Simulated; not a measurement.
# Where the states of TiC lie

TiC in the cubic space group Fm3̄m, with a = 4.319 Å. Calculated with the r²SCAN functional (a plane-wave cutoff of 500 eV and 18 × 18 × 18 k-points); the density of states was taken on 28 × 28 × 28 k-points. Zero is the Fermi level.

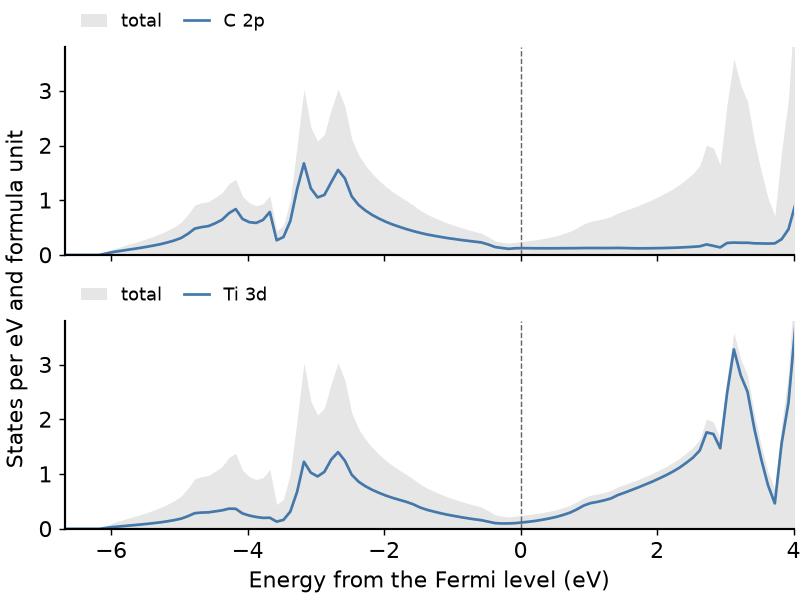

At the Fermi level lie 0.25 states per eV and formula unit, a mix of C 2p (49 %) and Ti 3d (48 %). From the Fermi level filled states run without a break down to −6.1 eV; the lowest 1 eV of this range is a mix of C 2p (51 %), Ti 3d (31 %) and Ti 4s (15 %). The tallest filled peak in the plot stands near −3.2 eV and is a mix of C 2p (55 %) and Ti 3d (41 %).

Run time: 3.7 s on 4 threads of Arm Neoverse V2, shared host (SCF and DOS, r2SCAN, TiC, 2 atoms, k-mesh 18×18×18, cutoff 500 eV, dense mesh 28×28×28).
